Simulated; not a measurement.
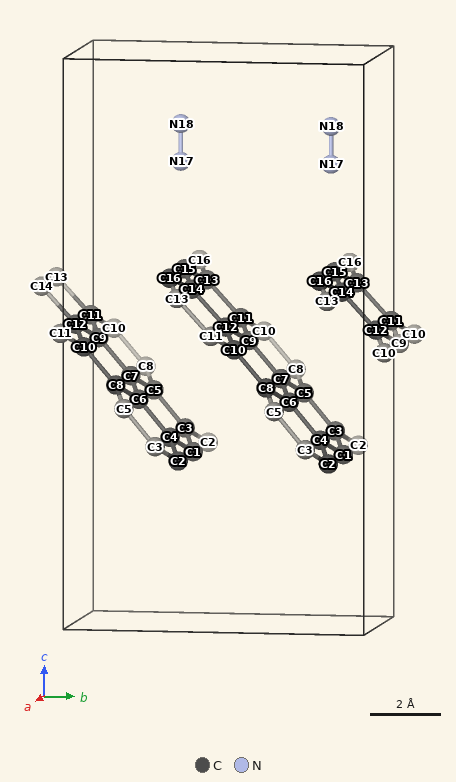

The structure (ball-and-stick view of the 1 × 2 repeat of the cell, with the vacuum cut short, seen slightly off an axis; neighbours outside the cell are drawn fainter; atoms are numbered from 1 in the order of the input). An atom can appear more than once, as a periodic image. Near neighbours in the periodic cell (some may lie outside the picture): C has 2 C at 1.38 to 1.42 Å; C has 3 C at 1.38 to 1.47 Å; N has 1 N at 1.10 Å.

**Single-point calculation, with input and output: C8N (part 1 of 2)**

The run: single-point calculation of C8N (slab, 18 atoms in the cell). Method and program: DFT PBE+D3(BJ), scalar-relativistic, plane waves, PAW, PAW set soft_1, no spin polarisation.

The structure derives from a Materials Project entry. Figures and captions count atoms from 1; the log counts them from 0 in places.

**Input file**
```yaml
crystal:
  lattice:
    - [4.929886713, 0.0, 0.0]
    - [-0.0081547558, 4.4132984516, 0.0]
    - [0.0, 0.0, 23.6150337471]
  atoms:
    - { symbol: C, position: [0.3745684085, 0.7405378974, 0.1693836241] }
    - { symbol: C, position: [0.8745684085, 0.7405378974, 0.1693836241] }
    - { symbol: C, position: [0.1243974091, 0.6365956441, 0.1924179608] }
    - { symbol: C, position: [0.6243974091, 0.6365956441, 0.1924179608] }
    - { symbol: C, position: [0.1240513173, 0.4291046681, 0.238549269] }
    - { symbol: C, position: [0.6240513173, 0.4291046681, 0.238549269] }
    - { symbol: C, position: [0.3738803179, 0.3251624149, 0.2615836057] }
    - { symbol: C, position: [0.8738803179, 0.3251624149, 0.2615836057] }
    - { symbol: C, position: [0.3735338584, 0.1126520408, 0.3077166148] }
    - { symbol: C, position: [0.8735338584, 0.1126520408, 0.3077166148] }
    - { symbol: C, position: [0.1233638388, 0.0072945126, 0.3296949545] }
    - { symbol: C, position: [0.6233638388, 0.0072945126, 0.3296949545] }
    - { symbol: C, position: [0.1229920122, 0.78104549, 0.3756054437] }
    - { symbol: C, position: [0.6229920122, 0.78104549, 0.3756054437] }
    - { symbol: C, position: [0.3728273188, 0.682677453, 0.3944535437] }
    - { symbol: C, position: [0.8728273188, 0.682677453, 0.3944535437] }
    - { symbol: "N", position: [0.4978273188, 0.682677453, 0.529960443] }
    - { symbol: "N", position: [0.4978273188, 0.682677453, 0.5765409397] }
basis:
  ecutwfc: 420
kpoints:
  mp_grid: { grid: [6, 6, 1] }
hamiltonian:
  xc: pbe
  pseudopotentials: { kind: paw, paw: { folder: soft_1 } }
  dispersion: d3bj
scf:
  occupations: { method: gaussian, width: 0.05 }
output:
  forces: true
  eigenvalues: true
  write_density: true
  write_potential: true
  elf: true
  volumetric_format: npy
efield:
  axis: 3
  dipole_correction: true
  ramp_width: 0.04
```

Launched with:
```bash
dft run input.yaml --threads 1 --pin off --max-ram 3072MiB --backend cpu --events-out ev --progress --plain --runs-dir out
```

**What the program printed**
```
Engine: dft, aarch64-unknown-linux-gnu
Pseudopotentials: kind: paw
Pseudopotential: C, paw, valence charge 4, recommended cutoff 420 eV (normal), [file]
Pseudopotential: N, paw, valence charge 5, recommended cutoff 420 eV (normal), [file]
Functional definition: PBE
  parameter kappa = 0.804
  parameter beta = 0.06672455060314922
  exchange = pbe_x(kappa = kappa, mu = beta*pi^2/3)
  correlation = pbe_c(beta = beta)
Crystal: 18 atoms, lattice volume = 513.794 Å³
Basis set: ecut = 420 eV, 10009 PW (Γ), exchange–correlation on 72×60×320 points (8 copies of the dense FFT grid, shifted against one another)
Bands: 55, of which v1, the nominal top of the filled ones, is band 37 counted from 1 (36 counted from 0)
Symmetry: 1 space group operations
Space group: P1 (ITA 1), of the structure as read, at distance tolerance 8.0e-5 Å
k-points: 20 of 36 (time reversal used)
Non-local potential: C, projectors of the file, l = 0: 2, l = 1: 2, l = 2: 1
Non-local potential: N, projectors of the file, l = 0: 2, l = 1: 2, l = 2: 1
PAW form: soft (Blöchl's): semilocal exchange-correlation on the pseudo side does not see the compensation charge
PAW one-centre angular grid: C, 110 points (default); XC on 64 Gauss nodes
PAW one-centre angular grid: N, 110 points (default); XC on 64 Gauss nodes
Initial wavefunctions: pseudopotential atomic-orbital guess
Functional: x = pbe(κ = 0.804, μ = 0.2195149727645171), c = pbe(β = 0.06672455060314922)
SCF iter   1: F=—  HF=-4780.598994 eV  |F-HF|=—  |Δ(HF+E_count)|=         —  Δρ=7.18e-2  dr2=2.79e1  ethr=3.10e-3  p=0.000 e·Å  D=3.55e-7 V/Å  ΔV_dip=-0.00 eV  dr2_dipole=2.26e0  V_vac-E_F(+/−)=8.68/8.68 eV  ⟨swp⟩=8.8  Hψ=5718  notcnv=0  defer=118
efield: sawtooth ramp at fractional position 0.8530 (placed from the atoms, in the widest stretch of the axis that holds none; the zero of the levels goes with the place), width 0.0400; the density the first Hamiltonian is built on has a dipole p = 0.000 e·Å; the dipole correction subtracts the counter field D = 3.55e-7 V/Å, which shifts the + side's vacuum level by -0.00 eV against the − side's; the planar-averaged density in the ramp window peaks in size at 4.5e-7 e/Å³
preconditioner: auto → LDOS  [metal: Δε(μ)=0.014 eV  Ē_g=14.006 eV  σ=0.050 eV  W_gap=0.16  n_scr=70 (ndim 8)  ℏωp=13.9 eV  f_vac=0.572  D(μ)=16.85/eV (n_scr^D=122)  β→1.0]
SCF iter   2: F=—  HF=-4772.494262 eV  |F-HF|=—  |Δ(HF+E_count)|=    8.10e0  Δρ=2.49e-2  dr2=3.87e0  ethr=3.10e-3  p=0.249 e·Å  D=8.78e-2 V/Å  ΔV_dip=-2.07 eV  dr2_dipole=3.05e-1  V_vac-E_F(+/−)=6.00/8.07 eV  ⟨swp⟩=4.0  Hψ=2746  notcnv=0  defer=207
SCF iter   3: F=—  HF=-4772.026215 eV  |F-HF|=—  |Δ(HF+E_count)|=   4.68e-1  Δρ=9.64e-3  dr2=1.10e0  ethr=3.10e-3  p=0.030 e·Å  D=1.05e-2 V/Å  ΔV_dip=-0.25 eV  dr2_dipole=1.14e-1  V_vac-E_F(+/−)=7.30/7.55 eV  ⟨swp⟩=3.3  Hψ=2272  notcnv=0  defer=181
SCF iter   4: F=—  HF=-4771.933064 eV  |F-HF|=—  |Δ(HF+E_count)|=   9.32e-2  Δρ=6.85e-3  dr2=4.88e-1  ethr=1.49e-3  p=0.105 e·Å  D=3.68e-2 V/Å  ΔV_dip=-0.87 eV  dr2_dipole=1.54e-2  V_vac-E_F(+/−)=6.33/7.20 eV  ⟨swp⟩=2.2  Hψ=1709  notcnv=0  defer=185
SCF iter   5: F=—  HF=-4771.910968 eV  |F-HF|=—  |Δ(HF+E_count)|=   2.21e-2  Δρ=7.18e-3  dr2=4.60e-1  ethr=6.59e-4  p=0.142 e·Å  D=5.00e-2 V/Å  ΔV_dip=-1.18 eV  dr2_dipole=7.26e-2  V_vac-E_F(+/−)=5.63/6.81 eV  ⟨swp⟩=2.0  Hψ=1833  notcnv=0  defer=193
SCF iter   6: F=—  HF=-4771.891226 eV  |F-HF|=—  |Δ(HF+E_count)|=   1.97e-2  Δρ=6.74e-3  dr2=4.46e-1  ethr=6.21e-4  p=0.072 e·Å  D=2.53e-2 V/Å  ΔV_dip=-0.60 eV  dr2_dipole=2.40e-2  V_vac-E_F(+/−)=6.03/6.63 eV  ⟨swp⟩=2.0  Hψ=2122  notcnv=0  defer=193
SCF iter   7: F=—  HF=-4771.843408 eV  |F-HF|=—  |Δ(HF+E_count)|=   4.78e-2  Δρ=3.43e-3  dr2=1.69e-1  ethr=6.03e-4  p=0.076 e·Å  D=2.69e-2 V/Å  ΔV_dip=-0.63 eV  dr2_dipole=3.19e-2  V_vac-E_F(+/−)=5.72/6.36 eV  ⟨swp⟩=2.0  Hψ=1305  notcnv=0  defer=193
SCF iter   8: F=—  HF=-4771.830593 eV  |F-HF|=—  |Δ(HF+E_count)|=   1.28e-2  Δρ=1.92e-3  dr2=4.15e-2  ethr=2.29e-4  p=0.055 e·Å  D=1.94e-2 V/Å  ΔV_dip=-0.46 eV  dr2_dipole=4.26e-3  V_vac-E_F(+/−)=5.74/6.19 eV  ⟨swp⟩=1.6  Hψ=1308  notcnv=0  defer=205
SCF iter   9: F=—  HF=-4771.829082 eV  |F-HF|=—  |Δ(HF+E_count)|=   1.51e-3  Δρ=8.63e-4  dr2=7.01e-3  ethr=5.61e-5  p=0.055 e·Å  D=1.94e-2 V/Å  ΔV_dip=-0.46 eV  dr2_dipole=1.56e-3  V_vac-E_F(+/−)=5.75/6.21 eV  ⟨swp⟩=1.9  Hψ=914  notcnv=0  defer=205
SCF iter  10: F=—  HF=-4771.830362 eV  |F-HF|=—  |Δ(HF+E_count)|=   1.28e-3  Δρ=6.25e-4  dr2=3.46e-3  ethr=9.47e-6  p=0.063 e·Å  D=2.20e-2 V/Å  ΔV_dip=-0.52 eV  dr2_dipole=4.08e-4  V_vac-E_F(+/−)=5.75/6.27 eV  ⟨swp⟩=1.8  Hψ=922  notcnv=0  defer=205
SCF iter  11: F=—  HF=-4771.830085 eV  |F-HF|=—  |Δ(HF+E_count)|=   2.77e-4  Δρ=3.37e-4  dr2=7.21e-4  ethr=4.67e-6  p=0.072 e·Å  D=2.53e-2 V/Å  ΔV_dip=-0.60 eV  dr2_dipole=6.08e-5  V_vac-E_F(+/−)=5.73/6.32 eV  ⟨swp⟩=2.0  Hψ=1410  notcnv=0  defer=205
SCF iter  12: F=—  HF=-4771.830061 eV  |F-HF|=—  |Δ(HF+E_count)|=   2.33e-5  Δρ=1.06e-4  dr2=9.57e-5  ethr=9.74e-7  p=0.075 e·Å  D=2.65e-2 V/Å  ΔV_dip=-0.62 eV  dr2_dipole=8.35e-6  V_vac-E_F(+/−)=5.72/6.35 eV  ⟨swp⟩=2.5  Hψ=1560  notcnv=0  defer=205
SCF iter  13: F=—  HF=-4771.830229 eV  |F-HF|=—  |Δ(HF+E_count)|=   1.68e-4  Δρ=7.30e-5  dr2=3.57e-5  ethr=1.29e-7  p=0.074 e·Å  D=2.62e-2 V/Å  ΔV_dip=-0.62 eV  dr2_dipole=2.05e-6  V_vac-E_F(+/−)=5.73/6.34 eV  ⟨swp⟩=2.4  Hψ=1384  notcnv=0  defer=205
SCF iter  14: F=—  HF=-4771.830235 eV  |F-HF|=—  |Δ(HF+E_count)|=   6.59e-6  Δρ=4.48e-5  dr2=2.66e-5  ethr=4.82e-8  p=0.074 e·Å  D=2.61e-2 V/Å  ΔV_dip=-0.62 eV  dr2_dipole=4.85e-6  V_vac-E_F(+/−)=5.73/6.34 eV  ⟨swp⟩=2.1  Hψ=1447  notcnv=0  defer=205
SCF iter  15: F=—  HF=-4771.830237 eV  |F-HF|=—  |Δ(HF+E_count)|=   1.90e-6  Δρ=3.63e-5  dr2=1.24e-5  ethr=3.60e-8  p=0.074 e·Å  D=2.61e-2 V/Å  ΔV_dip=-0.62 eV  dr2_dipole=1.26e-7  V_vac-E_F(+/−)=5.73/6.34 eV  ⟨swp⟩=2.0  Hψ=1449  notcnv=0  defer=205
SCF iter  16: F=—  HF=-4771.830236 eV  |F-HF|=—  |Δ(HF+E_count)|=   9.80e-7  Δρ=1.37e-5  dr2=2.52e-6  ethr=1.68e-8  p=0.074 e·Å  D=2.61e-2 V/Å  ΔV_dip=-0.62 eV  dr2_dipole=6.23e-8  V_vac-E_F(+/−)=5.73/6.34 eV  ⟨swp⟩=2.0  Hψ=1458  notcnv=0  defer=205
SCF iter  17: F=—  HF=-4771.830236 eV  |F-HF|=—  |Δ(HF+E_count)|=   1.48e-8  Δρ=8.71e-6  dr2=1.50e-6  ethr=3.41e-9  p=0.074 e·Å  D=2.60e-2 V/Å  ΔV_dip=-0.61 eV  dr2_dipole=1.03e-7  V_vac-E_F(+/−)=5.73/6.34 eV  ⟨swp⟩=1.2  Hψ=897  notcnv=0  defer=205
SCF iter  18: F=-4771.830237 eV  HF=-4771.830237 eV  |F-HF|=7.65e-8  |Δ(HF+E_count)|=   1.94e-7  Δρ=3.02e-6  dr2=6.90e-8  ethr=1.35e-10  p=0.074 e·Å  D=2.59e-2 V/Å  ΔV_dip=-0.61 eV  dr2_dipole=7.78e-9  V_vac-E_F(+/−)=5.73/6.34 eV  ⟨swp⟩=31.8  Hψ=12462  notcnv=0
SCF 1 converged in 18 iterations: F = -4771.830237 eV  dr2 = 6.90e-8
  greatest PAW one-centre occupation: 0.859 electrons in one spin orbital (limit 2), on the N atom at site 17 (counted from 0), in its partial waves of l = 0
```

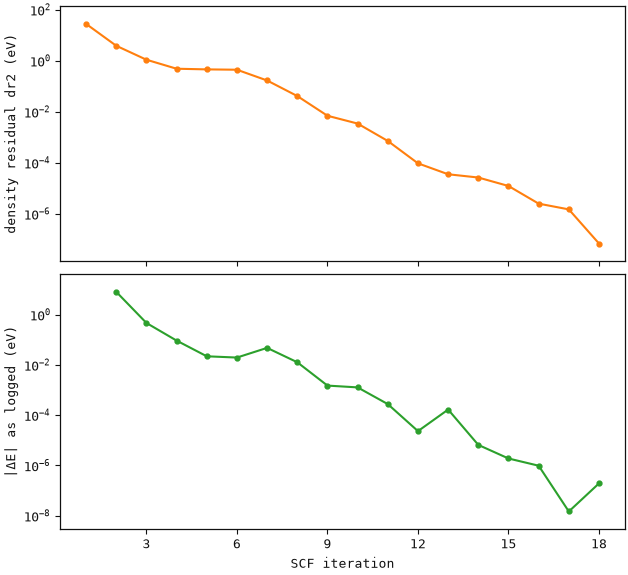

Convergence of the self-consistent field: density residual dr2 and size of the energy change against the SCF iteration. The residual falls at every step.

```
WARN: The output density's exchange-correlation potential varies sharply where the density is thin. Do not read a vacuum level from v_tot or v_xc, or from such a field of the output density. On a cell that repeats whose density bears no net charge and no dipole along the vacuum's axis use v_es (v_loc + v_h of the components); under efield.dipole_correction with no amplitude use v_es + v_field, which holds any external_charges[].barrier, or the levels of the report's work_function block, which leave it out; under a non-zero efield.amplitude the vacuum is tilted and has no level; on a cell that repeats and bears such a dipole with no correction it is tilted too, and efield.dipole_correction with no amplitude gives each side of its ramp a level where efield: is served; in a cell that repeats whose density bears a net charge (total_charge, or a fill off its count) it is curved and has none; of a slab under crystal.periodic whose density bears no net charge use v_es, which has a level on each side, short of where the two are joined; of another it falls or rises all the way out and has none; of a slab beside external_charges read slab_vacuum_level instead, which it has where they leave it neutral. The grid or the basis barely resolves most such structure, and the values can differ between equally converged runs; as a rule a tighter scf.convergence.dr2_threshold does not remove it. Where the density itself ripples (under the LDA too) a higher basis.ecutwfc lessens it. The files hold the spikes' plane waves up to the density's cutoff. Files: v_tot_of_output_density and the like, and their columns of v_z.tsv (output.write_potential); v_xc_of_output_density and the like, and their columns of v_comp_z.tsv (output.write_potential_components). Measured: with its Gaussian average of σ = 0.25 Å subtracted twice, the exchange-correlation potential is over 0.1 eV at 2073 of the grid points where the equally averaged density (valence and model cores) is under 1e-3 e/Å³, and 2.03 eV at the most among them, at an averaged density of 1.5e-4 e/Å³. The input density's (outcome.potential() and, of a run that writes arrays, v_tot and v_xc) is over 0.1 eV, so measured, at 2263 points of its own thin density, 2.01 eV at the most. See output.write_potential in the manual, Limitations
SCF converged after 18 iterations
Free energy (F): -4771.830237 eV
Harris-Foulkes:  -4771.830237 eV  (|F-HF|=7.65e-8)
Internal energy: -4771.806850 eV  (E = F + TS)
E sigma→0 (E₀):  -4771.818544 eV
Entropy (-TS):   -0.023386 eV (-1.299 meV/atom)
```

Cost: the PBE+D3(BJ) single point behind this (18 atoms in its input) took 93 s of wall time on one thread of Arm Neoverse V2, with a peak memory of 0.76 GiB. The host was shared, and the program was a development build.
